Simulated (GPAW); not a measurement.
**FeS2 (Pa-3): G0W0 on several meshes in GPAW**

Wanted: mesh dependence and cost of G0W0 for FeS2 (Pa-3).

Method: PBE and many-body steps on it, plane waves, in GPAW 26.7.0.

### 1. Set-up

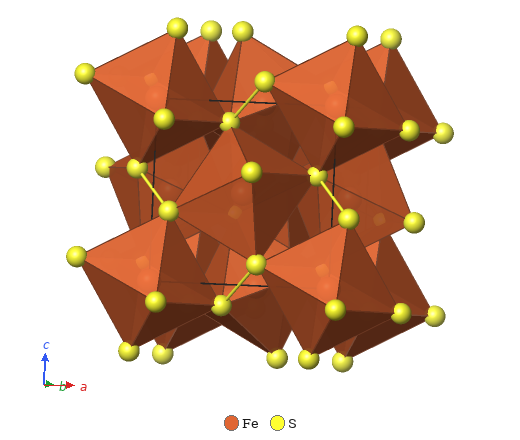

The starting structure, seen from a free direction (iron orange, sulfur yellow). Some periodic images of atoms are drawn too.

Coordinates:

```xyz
12
Lattice="5.4178 0.0000 0.0000 0.0000 5.4178 0.0000 0.0000 0.0000 5.4178" Properties=species:S:1:pos:R:3 pbc="T T T"
Fe    0.0000    0.0000    0.0000
Fe    2.7089    0.0000    2.7089
Fe    2.7089    2.7089    0.0000
Fe    0.0000    2.7089    2.7089
S     2.0849    2.0849    2.0849
S     0.6240    3.3329    4.7938
S     4.7938    0.6240    3.3329
S     3.3329    4.7938    0.6240
S     3.3329    3.3329    3.3329
S     4.7938    2.0849    0.6240
S     0.6240    4.7938    2.0849
S     2.0849    0.6240    4.7938
```

The cell and positions come from the Crystallography Open Database and are kept as given unless a step says otherwise.

### 2. Empty states on the mesh, 4×4×4 mesh, 371 bands

This step: GPAW 26.7.0; DFT, PBE, plane waves, PAW.

The sums over transitions need many empty states on a uniform mesh; this step solves for them.

File run.py:

```python
import json
import numpy as np
from gpaw.mpi import world
from gpaw import GPAW

calc = GPAW('gs.gpw').fixed_density(kpts={'size': (4, 4, 4), 'gamma': True},
    nbands=432,
    convergence={'bands': 371},
    txt='nscf.txt')
calc.write('full.gpw', mode='all')
res = {}
kpts = calc.get_ibz_k_points()
res['kpts'] = kpts
res['eigenvalues'] = [calc.get_eigenvalues(kpt=k) for k in range(len(kpts))]
res['n_electrons'] = calc.get_number_of_electrons()

if world.rank == 0:
    with open('result.json', 'w') as f:
        json.dump(res, f, default=lambda x: x.tolist())
```

The run is started by

```bash
$ mpirun -n 4 gpaw python run.py
```

Numbers of over 12 decimals in the logs are rounded to 6 here.

What it wrote:

```text
Diagonalizing LCAO Hamiltonian
Converting LCAO to pw mode
convergence criteria:
- Maximum integral of absolute [eigenst]ate change: 4e-08 eV^2 / valence electron
maximum number of iterations: 100

SCF iterations
|iter     |     time |      energy | eigst |  dens |
|iter:   1|  |             | +4.36 |       |
|iter:   2|  |             | +3.22 |       |
|iter:   3|  |             | +2.02 |       |
[...]
|iter:  14|  |             | -6.71 |       |
|iter:  15|  |             | -7.24 |       |
|iter:  16|  |             | -7.59c|       |
SCF steps: 16
  __  _  _
 | _ |_)|_||  |
 |__||  | ||/\| - 26.7.0

Input parameters:
  mode=PW(ecut=600.0),
  convergence={'bands': 371},
  gpts=array([32, 32, 32]),
  kpts=MonkhorstPack(size=(4, 4, 4), gamma=True),
  maxiter=100,
  nbands=432,
  occupations=Occupations(name='fermi-dirac', width=0.001, fixmagmom=False),
  parallel={},
  xc=XC(name='PBE')
# Writing to full.gpw (mode='all')
  [... matrices ...]

timing:  # [seconds]
  Total: 0.505  # ━━━━━━━━━━━━━━━━━━━━━━━━━━━━━━━━━━━━━━━━━━━━━━━━━━━━━━━━━━━
```

It took 6.5 min on 4 MPI ranks of AMD EPYC 7R43, shared host; peak memory 2 GiB; 26 min of CPU time.

This step gave:

```yaml
gap: 0.5985 eV
k_of_the_valence_top: 0.25, 0.25, 0
k_of_the_conduction_bottom: 0, 0, 0
least_direct_gap: 0.6297 eV
k_points_computed: 14
lowest_point_of_the_top_converged_band_above_the_valence_top: 79.2591 eV
```

On this mesh the gap is 0.599 eV.

### 3. 4×4×4

G0W0 replaces the xc potential by the self-energy, built once from these orbitals. Only a window of levels is corrected, while the sums run over the empty bands that the input names.

This step: G0W0 on PBE, plane waves, PAW.

File run.py:

```python
import json
import numpy as np
from gpaw.mpi import world
from gpaw.response.g0w0 import G0W0

gw = G0W0('full.gpw',
    filename='gw',
    kpts=[0, 4],
    bands=(38, 42),
    ecut=60,
    nbands=167,
    integrate_gamma='WS',
    ppa=True)
gw.calculate()
res = {mode: {k: v for k, v in r.items() if k != 'sigma_eskwn'}
       for mode, r in gw.all_results.items()}

if world.rank == 0:
    with open('result.json', 'w') as f:
        json.dump(res, f, default=lambda x: x.tolist())
```

The run is started by

```bash
$ mpirun -n 4 gpaw python run.py
```

What it wrote:

```text
Using integrator: PointIntegrator
FrequencyGridDescriptor(from 0.000+0.000j to 0.000+27.211j eV, 2 points)
Nonperiodic BCs:  [False False False]
Using integrator: PointIntegrator
FrequencyGridDescriptor(from 0.000+0.000j to 0.000+27.211j eV, 2 points)
Nonperiodic BCs:  [False False False]
  ___  _ _ _
 |   || | | |
 | | || | | |
 |__ ||_____|
 |___|

BZ k-points: Symmetries present (total): 6

  [... matrices ...]
64 k-points: 4 x 4 x 4 Monkhorst-Pack grid + [1/8,1/8,1/8]
14 k-points in the irreducible part of the Brillouin zone
       k-points in crystal coordinates                weights
   0:     0.00000000    0.00000000    0.00000000          1/64
   1:     0.25000000    0.00000000   -0.25000000          6/64
   2:     0.25000000    0.00000000    0.00000000          6/64
   3:     0.25000000    0.25000000   -0.25000000          6/64
   4:     0.25000000    0.25000000    0.00000000          6/64
   5:     0.25000000    0.25000000    0.25000000          2/64
   6:     0.50000000    0.00000000    0.00000000          3/64
   7:     0.50000000    0.00000000    0.25000000          6/64
   8:     0.50000000    0.25000000   -0.25000000          6/64
   9:     0.50000000    0.25000000    0.00000000          6/64
          ...
  13:     0.50000000    0.50000000    0.50000000          1/64

Distributing spins, k-points and bands (1 x 2 x 4) over 4 processes
Number of blocks: 1

Quasi particle states:
k-points (IBZ indices): [0, 4]
Band range: (38, 42)
  [... matrices ...]
Computational parameters:
Plane wave cut-off: 60 eV
Number of bands: 167
Coulomb cutoff: None
Broadening: 0.1 eV

fxc modes: GW
Kernel: RPA
Using Godby-Needs plasmon-pole approximation:
  Fitting energy: i*E0, E0 = 1.000 Hartree
Summing all q:

Calculating screened Coulomb potential
No Coulomb truncation
FrequencyGridDescriptor(from 0.000+0.000j to 0.000+27.211j eV, 2 points)
Removing empty qpoint cache files...

Calculating chi0 body with:
    Ground state adapter containing:
    Number of spins: 1
    Number of kpoints: 64
    Number of irreducible kpoints: 14
    Number of completely occupied states: 40
    Number of partially occupied states: 40
    Occupied states memory: 20.0 M / cpu

    Linear response parametrization:
    q_c: [0.0, 0.0, 0.0]
    Number of frequency points: 2
    Planewave cutoff: 60.0
    Number of bands: 167
    Number of planewaves: 171
    Broadening (eta): 1e-06
    comm.size: 4
    kncomm.size: 4
    blockcomm.size: 1

    Memory estimate of potentially large arrays:
        chi0_wGG: 0.892365 M / cpu
Integrating chi0 body.

Symmetries of q_c:
    Direct symmetries (Uq -> q): 6
    Indirect symmetries (TUq -> q): 0
In total 6 allowed symmetries.

  [... matrices ...]
14 groups of equivalent kpoints. 78.125% reduction.

Integral kind: response function
Integrating chi0 head and wings.

Symmetries of q_c:
    Direct symmetries (Uq -> q): 6
    Indirect symmetries (TUq -> q): 0
In total 6 allowed symmetries.

  [... matrices ...]
14 groups of equivalent kpoints. 78.125% reduction.

Integral kind: response function wings

Calculating chi0 body with:
    Ground state adapter containing:
    Number of spins: 1
    Number of kpoints: 64
    Number of irreducible kpoints: 14
    Number of completely occupied states: 40
    Number of partially occupied states: 40
    Occupied states memory: 20.0 M / cpu

    Linear response parametrization:
[... the further q-points ...]

Results:
f:      Occupation numbers
eps:     KS-eigenvalues [eV]
vxc:     KS vxc [eV]
exx:     Exact exchange [eV]
sigma:   Self-energies [eV]
dsigma:  Self-energy derivatives
Z:       Renormalization factors
qp:      QP-energies [eV]

k-point 0 (0): (0.000, 0.000, 0.000)                GW
band       f     eps     vxc     exx   sigma  dsigma       Z      qp
                                                                   GW
  38   1.000   9.319 -28.598 -31.357   3.972  -0.414   0.707  10.177
  39   1.000   9.582 -29.849 -35.530   6.638  -0.451   0.689  10.241
  40   0.000  10.212 -14.302 -10.511  -2.993  -0.255   0.797  10.848
  41   0.000  11.174 -30.312 -25.437  -3.093  -0.408   0.710  12.441

k-point 1 (4): (0.250, 0.250, 0.000)                GW
band       f     eps     vxc     exx   sigma  dsigma       Z      qp
                                                                   GW
  38   1.000   9.453 -27.938 -32.386   5.401  -0.420   0.704  10.124
  39   1.000   9.613 -29.088 -34.301   6.156  -0.437   0.696  10.269
  40   0.000  10.851 -24.932 -20.182  -3.241  -0.355   0.738  11.965
  41   0.000  11.124 -28.227 -22.948  -3.519  -0.385   0.722  12.394
```

Elapsed: 7.7 min, on 4 MPI ranks; peak memory 3.3 GiB.

Numbers from this step:

- G0W0 gap on the points computed: 0.5783 eV
- least direct G0W0 gap on the computed points: 0.6063 eV
- Z at the valence top: 0.6961
- Z at the conduction bottom: 0.7971
- starting gap on the mesh: 0.5985 eV
- k of the valence top: 0.25, 0.25, 0
- k of the conduction bottom: 0, 0, 0

The gap on the mesh goes from 0.60 eV to 0.58 eV, a correction of −0.02 eV.

### 4. Empty states on the mesh, 2×2×2 mesh, 177 bands

This step: DFT, PBE, plane waves, PAW.

File run.py:

```python
import json
import numpy as np
from gpaw.mpi import world
from gpaw import GPAW

calc = GPAW('gs.gpw').fixed_density(kpts={'size': (2, 2, 2), 'gamma': True},
    nbands=206,
    convergence={'bands': 177},
    txt='nscf.txt')
calc.write('full.gpw', mode='all')
res = {}
kpts = calc.get_ibz_k_points()
res['kpts'] = kpts
res['eigenvalues'] = [calc.get_eigenvalues(kpt=k) for k in range(len(kpts))]
res['n_electrons'] = calc.get_number_of_electrons()

if world.rank == 0:
    with open('result.json', 'w') as f:
        json.dump(res, f, default=lambda x: x.tolist())
```

The run is started by

```bash
$ mpirun -n 4 gpaw python run.py
```

What it wrote:

```text
Diagonalizing LCAO Hamiltonian
Converting LCAO to pw mode
convergence criteria:
- Maximum integral of absolute [eigenst]ate change: 4e-08 eV^2 / valence electron
maximum number of iterations: 100

SCF iterations
|iter     |     time |      energy | eigst |  dens |
|iter:   1|  |             | +3.86 |       |
|iter:   2|  |             | +2.64 |       |
|iter:   3|  |             | +1.99 |       |
[...]
|iter:  15|  |             | -7.02 |       |
|iter:  16|  |             | -7.39 |       |
|iter:  17|  |             | -7.78c|       |
SCF steps: 17
  __  _  _
 | _ |_)|_||  |
 |__||  | ||/\| - 26.7.0

Input parameters:
  mode=PW(ecut=600.0),
  convergence={'bands': 177},
  gpts=array([32, 32, 32]),
  kpts=MonkhorstPack(size=(2, 2, 2), gamma=True),
  maxiter=100,
  nbands=206,
  occupations=Occupations(name='fermi-dirac', width=0.001, fixmagmom=False),
  parallel={},
  xc=XC(name='PBE')
# Writing to full.gpw (mode='all')
  [... matrices ...]

timing:  # [seconds]
  Total: 0.120  # ━━━━━━━━━━━━━━━━━━━━━━━━━━━━━━━━━━━━━━━━━━━━━━━━━━━━━━━━━━━
```

The job ended after 35 s (4 MPI ranks; peak memory 1.3 GiB; 2.3 min of CPU time).

Numbers from this step:

- gap: 0.6036 eV
- k of the valence top: 0.5, 0, 0
- k of the conduction bottom: 0, 0, 0
- least direct gap: 0.6297 eV
- k points computed: 4
- lowest point of the top converged band, above the valence top: 38.00 eV

On this mesh the gap is 0.604 eV.

### 5. 2×2×2

This step: G0W0 on PBE, plane waves, PAW.

File run.py:

```python
import json
import numpy as np
from gpaw.mpi import world
from gpaw.response.g0w0 import G0W0

gw = G0W0('full.gpw',
    filename='gw',
    kpts=[0, 1],
    bands=(38, 42),
    ecut=60,
    nbands=167,
    integrate_gamma='WS',
    ppa=True)
gw.calculate()
res = {mode: {k: v for k, v in r.items() if k != 'sigma_eskwn'}
       for mode, r in gw.all_results.items()}

if world.rank == 0:
    with open('result.json', 'w') as f:
        json.dump(res, f, default=lambda x: x.tolist())
```

The run is started by

```bash
$ mpirun -n 4 gpaw python run.py
```

What it wrote:

```text
Using integrator: PointIntegrator
FrequencyGridDescriptor(from 0.000+0.000j to 0.000+27.211j eV, 2 points)
Nonperiodic BCs:  [False False False]
Using integrator: PointIntegrator
FrequencyGridDescriptor(from 0.000+0.000j to 0.000+27.211j eV, 2 points)
Nonperiodic BCs:  [False False False]
  ___  _ _ _
 |   || | | |
 | | || | | |
 |__ ||_____|
 |___|

BZ k-points: Symmetries present (total): 6

  [... matrices ...]
8 k-points: 2 x 2 x 2 Monkhorst-Pack grid + [1/4,1/4,1/4]
4 k-points in the irreducible part of the Brillouin zone
       k-points in crystal coordinates                weights
   0:     0.00000000    0.00000000    0.00000000          1/8
   1:     0.50000000    0.00000000    0.00000000          3/8
   2:     0.50000000    0.50000000    0.00000000          3/8
   3:     0.50000000    0.50000000    0.50000000          1/8

Distributing spins, k-points and bands (1 x 2 x 4) over 4 processes
Number of blocks: 1

Quasi particle states:
k-points (IBZ indices): [0, 1]
Band range: (38, 42)
  [... matrices ...]
Computational parameters:
Plane wave cut-off: 60 eV
Number of bands: 167
Coulomb cutoff: None
Broadening: 0.1 eV

fxc modes: GW
Kernel: RPA
Using Godby-Needs plasmon-pole approximation:
  Fitting energy: i*E0, E0 = 1.000 Hartree
Summing all q:

Calculating screened Coulomb potential
No Coulomb truncation
FrequencyGridDescriptor(from 0.000+0.000j to 0.000+27.211j eV, 2 points)
Removing empty qpoint cache files...

Calculating chi0 body with:
    Ground state adapter containing:
    Number of spins: 1
    Number of kpoints: 8
    Number of irreducible kpoints: 4
    Number of completely occupied states: 40
    Number of partially occupied states: 40
    Occupied states memory: 20.0 M / cpu

    Linear response parametrization:
    q_c: [0.0, 0.0, 0.0]
    Number of frequency points: 2
    Planewave cutoff: 60.0
    Number of bands: 167
    Number of planewaves: 171
    Broadening (eta): 1e-06
    comm.size: 4
    kncomm.size: 4
    blockcomm.size: 1

    Memory estimate of potentially large arrays:
        chi0_wGG: 0.892365 M / cpu
Integrating chi0 body.

Symmetries of q_c:
    Direct symmetries (Uq -> q): 6
    Indirect symmetries (TUq -> q): 0
In total 6 allowed symmetries.

  [... matrices ...]
4 groups of equivalent kpoints. 50.0% reduction.

Integral kind: response function
Integrating chi0 head and wings.

Symmetries of q_c:
    Direct symmetries (Uq -> q): 6
    Indirect symmetries (TUq -> q): 0
In total 6 allowed symmetries.

  [... matrices ...]
4 groups of equivalent kpoints. 50.0% reduction.

Integral kind: response function wings

Calculating chi0 body with:
    Ground state adapter containing:
    Number of spins: 1
    Number of kpoints: 8
    Number of irreducible kpoints: 4
    Number of completely occupied states: 40
    Number of partially occupied states: 40
    Occupied states memory: 20.0 M / cpu

    Linear response parametrization:
    q_c: [0.5, 0.0, 0.0]
[... the further q-points ...]

Results:
f:      Occupation numbers
eps:     KS-eigenvalues [eV]
vxc:     KS vxc [eV]
exx:     Exact exchange [eV]
sigma:   Self-energies [eV]
dsigma:  Self-energy derivatives
Z:       Renormalization factors
qp:      QP-energies [eV]

k-point 0 (0): (0.000, 0.000, 0.000)                GW
band       f     eps     vxc     exx   sigma  dsigma       Z      qp
                                                                   GW
  38   1.000   9.319 -28.598 -31.430   4.021  -0.413   0.708  10.160
  39   1.000   9.582 -29.849 -35.544   6.636  -0.450   0.690  10.231
  40   0.000  10.212 -14.302 -10.244  -3.248  -0.256   0.796  10.857
[...]
k-point 1 (1): (0.500, 0.000, 0.000)                GW
band       f     eps     vxc     exx   sigma  dsigma       Z      qp
                                                                   GW
[...]
40   0.000  11.180 -25.957 -20.180  -4.065  -0.364   0.733  12.435
  41   0.000  11.180 -25.957 -20.180  -4.065  -0.364   0.733  12.435
```

The job ended after 29 s (4 MPI ranks; peak memory 1.7 GiB).

This step gave:

```yaml
g0w0_gap_on_the_points_computed: 0.5820 eV
least_direct_g0w0_gap_on_the_computed_points: 0.6263 eV
z_at_the_valence_top: 0.7045
z_at_the_conduction_bottom: 0.7959
starting_gap_on_the_mesh: 0.6036 eV
k_of_the_valence_top: 0.5, 0, 0
k_of_the_conduction_bottom: 0, 0, 0
```

Against G0W0 in GPAW (4×4×4 mesh, 167 bands, screening to 60 eV, Godby-Needs plasmon pole), the gap moves by +0.004 eV.

### 6. Side by side

Times are wall times on 4 MPI ranks of AMD EPYC 7R43, shared host, good to a factor of about two.

| run | mesh | bands | screening cutoff (eV) | DFT gap (eV) | gap on the mesh (eV) | direct (eV) | time |
| --- | --- | --- | --- | --- | --- | --- | --- |
| 4×4×4 | 4×4×4 | 167 | 60 | 0.599 | 0.578 | 0.606 | 7.7 min |
| 2×2×2 | 2×2×2 | 167 | 60 | 0.604 | 0.582 | 0.626 | 29 s |

### 7. Outcome

| Quantity | Value |
| --- | --- |
| 4×4×4 | 0.578 eV |
| 2×2×2 | 0.582 eV |
| known limits | not at the basis limit; no spin polarisation; d states lean on the start; coarse k mesh |

**Reading.** 2×2×2: +0.004 eV against 4×4×4, +0.005 eV of it in the start. Bands and cutoff are finite, so the gap is not at the basis limit. The miss can reach some tenths of an eV and take either sign; the mesh is an error of its own. These stock PAW sets were not made for GW. In the G0W0 runs levels were corrected at 2 k points alone, so a gap called «on the mesh» is the least over those, and an edge elsewhere would be missed. The 4×4×4 mesh is coarse for this cell, which bears on the long-range parts of exchange and screening. The runs have no spin polarisation. For a closed low-spin shell that is the natural state; where a d or f shell is open it is a constraint, and the gap is then not the crystal's own. With d states at the gap, one-shot GW leans hard on its start.

[Paths, hosts, dates, memory and timing lines, banners, echoed tables and standing remarks are left out of the program output.]

[Logs are printed without paths, hosts, clocks, repeated set-up lines and the standing remarks that a program may print on its own settings, such as how far it seeks lower states.]

[Runs of the session that timed out or met a known fault of the program may be left out.]

[Hosts, paths, dates, database ids (printed as entryN), source tags and the programs' standing remarks are cut or masked in the printed files.]
